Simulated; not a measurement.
# Run report: Ti, single-point calculation

- system: Ti (slab, 12 atoms in the cell)
- method: DFT PBE, scalar-relativistic, plane waves, PAW, no spin polarisation

The structure derives from a Materials Project entry. It belongs to a series of runs on one base structure; here: the slab alone at its places under the adsorbate. Figures and captions count atoms from 1; the log counts them from 0 in places.

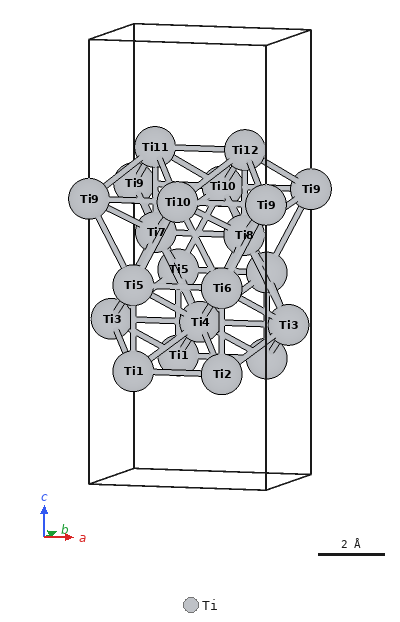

**Figure 1.** The structure (ball-and-stick view of the cell of the calculation, with the vacuum cut short, seen slightly off an axis; atoms are numbered from 1 in the order of the input). An atom can appear more than once, as a periodic image. Near neighbours in the periodic cell (some may lie outside the picture): Ti has 7 Ti at 2.61 to 3.04 Å; Ti has 12 Ti at 2.83 to 3.06 Å; Ti has 11 Ti at 2.61 to 3.06 Å.

Input
```yaml
crystal:
  lattice:
    - [5.65248854, 0.0, 0.0]
    - [0.0, 4.56737483, 0.0]
    - [0.0, 0.0, 27.2124377171]
  atoms:
    - { symbol: Ti, position: [0.25, 1.0, 0.3307311198] }
    - { symbol: Ti, position: [0.75, 1.0, 0.3307311198] }
    - { symbol: Ti, position: [0.0, 0.5, 0.3791827748] }
    - { symbol: Ti, position: [0.5, 0.5, 0.3791827748] }
    - { symbol: Ti, position: [0.25, 0.0, 0.4276344207] }
    - { symbol: Ti, position: [0.75, 0.0, 0.4276344207] }
    - { symbol: Ti, position: [0.2506121628, 0.5, 0.4786546964] }
    - { symbol: Ti, position: [0.7493878372, 0.5, 0.4786546964] }
    - { symbol: Ti, position: [0.0, 0.0, 0.5232703747] }
    - { symbol: Ti, position: [0.5, 0.0, 0.5230162327] }
    - { symbol: Ti, position: [0.245936525, 0.5, 0.5744579884] }
    - { symbol: Ti, position: [0.754063475, 0.5, 0.5744579884] }
basis:
  ecutwfc: 420.0
  fft_grid_basis: typed
kpoints:
  mp_grid: { grid: [5, 6, 1] }
hamiltonian:
  xc: pbe
  pseudopotentials: { kind: paw }
scf:
  occupations: { method: gaussian, width: 0.1 }
output:
  forces: true
  eigenvalues: true
  write_density: true
  volumetric_format: npy
efield:
  axis: 3
  dipole_correction: true
  ramp_width: 0.04
```

Launch command:
```bash
dft run input.yaml --threads 4 --pin off --max-ram 8847MiB --backend cpu --events-out ev --progress --plain --runs-dir out
```

Log
```
Engine: dft, x86_64-unknown-linux-gnu
Pseudopotentials: kind: paw
Pseudopotential: Ti, paw, valence charge 12, recommended cutoff 420 eV (normal), Ti.paw
Functional definition: PBE
  parameter kappa = 0.804
  parameter beta = 0.06672455060314922
  exchange = pbe_x(kappa = kappa, mu = beta*pi^2/3)
  correlation = pbe_c(beta = beta)
Crystal: 12 atoms, lattice volume = 702.544 Å³
Basis set: ecut = 420 eV, 13783 PW (Γ), exchange–correlation on 80×64×384 points (8 copies of the dense FFT grid, shifted against one another)
Bands: 87, of which v1, the nominal top of the filled ones, is band 72 counted from 1 (71 counted from 0)
Symmetry: 4 space group operations
Space group: Pmm2 (ITA 25), of the structure as read, at distance tolerance 8.9e-5 Å
k-points: 12 of 30
Non-local potential: Ti, projectors of the file, l = 0: 3, l = 1: 2, l = 2: 3, l = 3: 1
PAW form: soft (Blöchl's): semilocal exchange-correlation on the pseudo side does not see the compensation charge
PAW one-centre angular grid: Ti, 590 points (default); XC on 64 Gauss nodes
Initial density: superposition of atomic densities (neutral atoms: chi_scale 0, normalization atom), corrected by the library's trained network
Initial wavefunctions: pseudopotential atomic-orbital guess
Functional: x = pbe(κ = 0.804, μ = 0.2195149727645171), c = pbe(β = 0.06672455060314922)
SCF iter   1: F=—  HF=-29988.886352 eV  |F-HF|=—  |Δ(HF+E_count)|=         —  Δρ=6.44e-3  dr2=8.64e-1  ethr=1.77e-3  p=0.010 e·Å  D=2.48e-3 V/Å  ΔV_dip=-0.07 eV  dr2_dipole=6.12e-2  V_vac-E_F(+/−)=3.58/3.65 eV  ⟨swp⟩=9.5  Hψ=4963  notcnv=0
efield: sawtooth ramp at fractional position 0.9326 (placed from the atoms, in the widest stretch of the axis that holds none; the zero of the levels goes with the place), width 0.0400; the density the first Hamiltonian is built on has a dipole p = 0.010 e·Å; the dipole correction subtracts the counter field D = 2.48e-3 V/Å, which shifts the + side's vacuum level by -0.07 eV against the − side's; the planar-averaged density in the ramp window peaks in size at 2.1e-6 e/Å³
preconditioner: auto → LDOS  [metal: Δε(μ)=0.038 eV  Ē_g=2.053 eV  σ=0.100 eV  W_gap=0.21  n_scr=110 (ndim 8)  ℏωp=9.7 eV  f_vac=0.618  D(μ)=18.52/eV (n_scr^D=126)  β→1.0]
SCF iter   2: F=—  HF=-29988.847927 eV  |F-HF|=—  |Δ(HF+E_count)|=   3.84e-2  Δρ=3.47e-3  dr2=1.55e-1  ethr=6.00e-4  p=-0.005 e·Å  D=-1.36e-3 V/Å  ΔV_dip=0.04 eV  dr2_dipole=3.42e-3  V_vac-E_F(+/−)=3.39/3.36 eV  ⟨swp⟩=2.1  Hψ=1623  notcnv=0  defer=25
SCF iter   3: F=—  HF=-29988.844743 eV  |F-HF|=—  |Δ(HF+E_count)|=   3.18e-3  Δρ=8.11e-4  dr2=6.91e-3  ethr=1.07e-4  p=-0.001 e·Å  D=-2.57e-4 V/Å  ΔV_dip=0.01 eV  dr2_dipole=3.22e-4  V_vac-E_F(+/−)=3.41/3.41 eV  ⟨swp⟩=2.0  Hψ=1419  notcnv=0  defer=25
SCF iter   4: F=—  HF=-29988.845998 eV  |F-HF|=—  |Δ(HF+E_count)|=   1.26e-3  Δρ=3.16e-4  dr2=7.68e-4  ethr=4.80e-6  p=-0.002 e·Å  D=-3.90e-4 V/Å  ΔV_dip=0.01 eV  dr2_dipole=1.32e-7  V_vac-E_F(+/−)=3.39/3.38 eV  ⟨swp⟩=2.0  Hψ=1313  notcnv=0  defer=25
SCF iter   5: F=—  HF=-29988.846521 eV  |F-HF|=—  |Δ(HF+E_count)|=   5.23e-4  Δρ=1.20e-4  dr2=1.40e-4  ethr=5.33e-7  p=-0.001 e·Å  D=-3.47e-4 V/Å  ΔV_dip=0.01 eV  dr2_dipole=3.54e-6  V_vac-E_F(+/−)=3.38/3.37 eV  ⟨swp⟩=2.0  Hψ=1324  notcnv=0  defer=25
SCF iter   6: F=—  HF=-29988.846599 eV  |F-HF|=—  |Δ(HF+E_count)|=   7.87e-5  Δρ=4.61e-5  dr2=1.63e-5  ethr=9.72e-8  p=-0.001 e·Å  D=-3.21e-4 V/Å  ΔV_dip=0.01 eV  dr2_dipole=9.03e-7  V_vac-E_F(+/−)=3.37/3.37 eV  ⟨swp⟩=2.0  Hψ=1314  notcnv=0  defer=25
SCF iter   7: F=—  HF=-29988.846458 eV  |F-HF|=—  |Δ(HF+E_count)|=   1.42e-4  Δρ=1.63e-5  dr2=2.23e-6  ethr=1.13e-8  p=-0.001 e·Å  D=-3.00e-4 V/Å  ΔV_dip=0.01 eV  dr2_dipole=5.56e-8  V_vac-E_F(+/−)=3.37/3.36 eV  ⟨swp⟩=2.5  Hψ=1762  notcnv=0  defer=15
SCF iter   8: F=—  HF=-29988.846459 eV  |F-HF|=—  |Δ(HF+E_count)|=   1.65e-6  Δρ=6.61e-6  dr2=2.90e-7  ethr=1.55e-9  p=-0.001 e·Å  D=-3.01e-4 V/Å  ΔV_dip=0.01 eV  dr2_dipole=2.98e-8  V_vac-E_F(+/−)=3.37/3.36 eV  ⟨swp⟩=3.1  Hψ=1950  notcnv=0  defer=15
SCF iter   9: F=-29988.846460 eV  HF=-29988.846460 eV  |F-HF|=9.05e-8  |Δ(HF+E_count)|=   4.26e-7  Δρ=2.64e-6  dr2=5.16e-8  ethr=6.94e-11  p=-0.001 e·Å  D=-2.99e-4 V/Å  ΔV_dip=0.01 eV  dr2_dipole=3.09e-9  V_vac-E_F(+/−)=3.37/3.37 eV  ⟨swp⟩=15.7  Hψ=4138  notcnv=0
SCF 1 converged in 9 iterations: F = -29988.846460 eV  dr2 = 5.16e-8
  greatest PAW one-centre occupation: 0.999 electrons in one spin orbital (limit 2), on the Ti atom at site 8 (counted from 0), in its partial waves of l = 0
SCF converged after 9 iterations
Free energy (F): -29988.846460 eV
Harris-Foulkes:  -29988.846460 eV  (|F-HF|=9.05e-8)
Internal energy: -29988.749723 eV  (E = F + TS)
E sigma→0 (E₀):  -29988.798091 eV
Entropy (-TS):   -0.096737 eV (-8.061 meV/atom)
Fermi energy:    1.652202 eV
Dipole field:    D = -0.000259 V/Å  (p = -0.001007 e·Å, saw-weighted, corrected)
Work function:   Φ+ = 3.3726 eV   Φ− = 3.3656 eV
Levels:          The Fermi level and band energies are counted from a zero that moves with the ramp; work functions are not
--- Per-component energies (eV) ---
  E_band       = -3568.384290
  E_kinetic    = 3256.738958
  E_local      = -175843.639217  (includes V_loc(G=0)·N_el)
  E_nonlocal   = 106.431349
  E_hartree    = 86208.814923
  E_xc         = -1159.614195
  E_vxc        = -1449.684365  (∫ρ·V_xc dr)
  E_paw        = -12574.256364  (= ΣΔE_a)
  E_vpaw       = -2055.853562  (= ΣTr[D̂ρ^β])
  E_aug_tail   = 0.001469  (compensation charges beyond the density's cutoff)
  E_efield     = 0.000000  (sawtooth field / dipole correction)
  E_vefield    = -0.000299  (∫n·V_field dr)
  E_ewald      = 70016.773354
  E_smearing   = -0.096737  (= −TS)
  E_closure    = 0.000000  (closes the sum)
  Σ components = -29988.846460   (vs F -29988.846460, Δ=0.00e0)
--- Forces (eV/Å), atoms counted from 1 ---
  atom   1  Ti     0.00865191     0.00000000     0.34354705
  atom   2  Ti    -0.00865191     0.00000000     0.34354705
  atom   3  Ti    -0.00000000     0.00000000    -0.00682090
  atom   4  Ti    -0.00000000     0.00000000    -0.04612931
  atom   5  Ti     0.00204214     0.00000000    -0.29653490
  atom   6  Ti    -0.00204214     0.00000000    -0.29653490
  atom   7  Ti    -0.05772348     0.00000000     0.01145384
  atom   8  Ti     0.05772348     0.00000000     0.01145384
  atom   9  Ti     0.00000000     0.00000000     0.35919125
  atom  10  Ti     0.00000000     0.00000000     0.28271190
  atom  11  Ti     0.00509500     0.00000000    -0.35300972
  atom  12  Ti    -0.00509500     0.00000000    -0.35300972
  max |Σ_I F_I| component: 1.35e-4 eV/Å
--- Band table (eV; the first three rows and the last of 12) ---
  k-point 0: bands = ["-55.2795", "-55.2775", "-55.2163", "-55.2147", "-55.1603", "-55.1350", "-55.1101", "-55.0727", "-54.8983", "-54.8481", "-54.7956", "-54.7415", "-31.8009", "-31.7784", "-31.7689", "-31.7542", "-31.6669", "-31.6285", "-31.6201", "-31.6178", "-31.5565", "-31.5360", "-31.5318", "-31.4801", "-31.4665", "-31.4646", "-31.4514", "-31.4317", "-31.3673", "-31.3625", "-31.3444", "-31.3416", "-31.3219", "-31.3215", "-31.2611", "-31.2089", "-31.1967", "-31.1742", "-31.1142", "-31.0956", "-31.0914", "-31.0529", "-30.9456", "-30.9433", "-30.9136", "-30.8853", "-30.8442", "-30.8416", "-3.9323", "-2.6798", "-1.1409", "-0.6512", "-0.6284", "-0.5519", "-0.4488", "-0.2367", "-0.1828", "0.1005", "0.1378", "0.1617", "0.2004", "0.3336", "0.7491", "0.8230", "0.8757", "0.8788", "0.9442", "1.0358", "1.1036", "1.3335", "1.4613", "1.6726", "1.6730", "1.7531", "1.7837", "1.9592", "1.9658", "1.9805", "2.1098", "2.2931", "2.3182", "2.4398", "2.5045", "2.6881", "2.7512", "2.8359", "2.9831"]
  k-point 1: bands = ["-55.2776", "-55.2760", "-55.2163", "-55.2147", "-55.1616", "-55.1353", "-55.1101", "-55.0727", "-54.8930", "-54.8416", "-54.8028", "-54.7482", "-31.8123", "-31.7905", "-31.7692", "-31.7489", "-31.6370", "-31.6327", "-31.6244", "-31.6045", "-31.5900", "-31.5751", "-31.5330", "-31.5252", "-31.4552", "-31.4494", "-31.4430", "-31.3931", "-31.3772", "-31.3648", "-31.3395", "-31.3302", "-31.3092", "-31.2807", "-31.2545", "-31.2277", "-31.1908", "-31.1695", "-31.1180", "-31.0982", "-31.0940", "-31.0770", "-30.9446", "-30.9299", "-30.9089", "-30.8908", "-30.8599", "-30.8354", "-3.7004", "-2.4971", "-1.0700", "-0.7207", "-0.7057", "-0.5513", "-0.3176", "-0.2197", "-0.0852", "-0.0235", "0.0083", "0.1058", "0.2848", "0.4554", "0.7093", "0.9037", "0.9043", "0.9720", "1.0050", "1.0365", "1.2398", "1.2783", "1.3065", "1.5088", "1.7956", "1.9609", "1.9681", "1.9714", "1.9947", "2.0801", "2.1517", "2.3152", "2.4342", "2.4517", "2.5696", "2.8111", "2.9077", "2.9263", "2.9506"]
  k-point 2: bands = ["-55.2742", "-55.2725", "-55.2162", "-55.2147", "-55.1643", "-55.1359", "-55.1100", "-55.0726", "-54.8783", "-54.8242", "-54.8214", "-54.7657", "-31.8288", "-31.8127", "-31.7627", "-31.7375", "-31.6569", "-31.6419", "-31.6413", "-31.6227", "-31.5903", "-31.5850", "-31.5245", "-31.5085", "-31.4601", "-31.4351", "-31.4203", "-31.4184", "-31.3805", "-31.3560", "-31.3407", "-31.3372", "-31.2543", "-31.2412", "-31.2305", "-31.2230", "-31.1757", "-31.1585", "-31.1291", "-31.1249", "-31.1218", "-31.1048", "-30.9403", "-30.9078", "-30.9038", "-30.8911", "-30.8836", "-30.8373", "-3.0426", "-1.9861", "-1.1660", "-0.9055", "-0.7130", "-0.5679", "-0.4591", "-0.4571", "-0.3327", "0.0175", "0.0759", "0.3473", "0.5646", "0.6255", "0.7761", "0.8295", "1.0165", "1.0348", "1.0772", "1.1462", "1.2573", "1.3854", "1.5204", "1.5791", "1.8555", "1.9387", "2.0145", "2.1654", "2.1686", "2.1973", "2.3002", "2.3221", "2.3270", "2.3524", "2.7229", "2.8610", "2.8967", "2.9316", "2.9834"]
  k-point 11: bands = ["-55.2545", "-55.2512", "-55.2345", "-55.2340", "-55.1468", "-55.1292", "-55.1215", "-55.0876", "-54.8454", "-54.8282", "-54.8179", "-54.8005", "-31.8035", "-31.7948", "-31.7757", "-31.7670", "-31.5684", "-31.5613", "-31.5606", "-31.5558", "-31.5267", "-31.5112", "-31.4718", "-31.4690", "-31.4569", "-31.4559", "-31.4288", "-31.4119", "-31.3612", "-31.3542", "-31.3300", "-31.3291", "-31.2848", "-31.2830", "-31.2712", "-31.2705", "-31.1847", "-31.1817", "-31.1781", "-31.1519", "-31.1480", "-31.1366", "-31.0780", "-31.0526", "-30.8862", "-30.8792", "-30.8751", "-30.8698", "-1.4480", "-1.4406", "-0.9279", "-0.9265", "-0.6344", "-0.6331", "-0.2863", "-0.2859", "-0.0372", "-0.0079", "0.3609", "0.4080", "1.0101", "1.0145", "1.1129", "1.1137", "1.1468", "1.1950", "1.3229", "1.3346", "1.5373", "1.5428", "1.5923", "1.5973", "1.6127", "1.6175", "1.6422", "1.7079", "1.9041", "1.9113", "2.1199", "2.1356", "2.1754", "2.1800", "2.2226", "2.2546", "2.3444", "2.3611", "2.3694"]
```

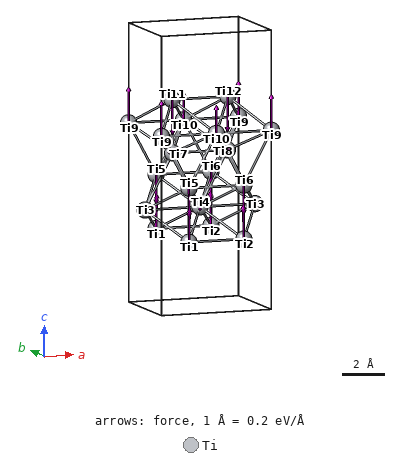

**Figure 2.** Forces on the atoms as pink arrows (ball-and-stick view of the cell of the calculation, with the vacuum cut short, seen slightly off an axis; atoms are numbered from 1 in the order of the input); the smallest are left out. The largest act on Ti9 (0.36 eV/Å); Ti11, Ti12 (0.35 eV/Å); Ti1, Ti2 (0.34 eV/Å); Ti5, Ti6 (0.30 eV/Å), among others. The geometry is not a stationary point of this energy.

Summary

```json
{"quantity": "outcome", "value": "converged"}
{"quantity": "electrons treated", "value": "144"}
{"quantity": "free energy", "value": "−29988.8465 eV"}
{"quantity": "work function, top face", "value": "3.37 eV"}
{"quantity": "work function, bottom face", "value": "3.37 eV"}
{"quantity": "Fermi energy", "value": "1.652 eV"}
{"quantity": "gap on the k-point mesh", "value": "none (metallic)"}
{"quantity": "work function (upper face)", "value": "3.37 eV"}
{"quantity": "largest force (length of the vector)", "value": "0.359 eV/Å"}
{"quantity": "hardware", "value": "4 threads of Intel Xeon @ 2.50GHz (Skylake/Cascade Lake), 32 GiB of memory available, shared host"}
{"quantity": "wall time", "value": "29 s (CPU time 1.7 min)"}
{"quantity": "peak memory", "value": "1.6 GiB"}
```
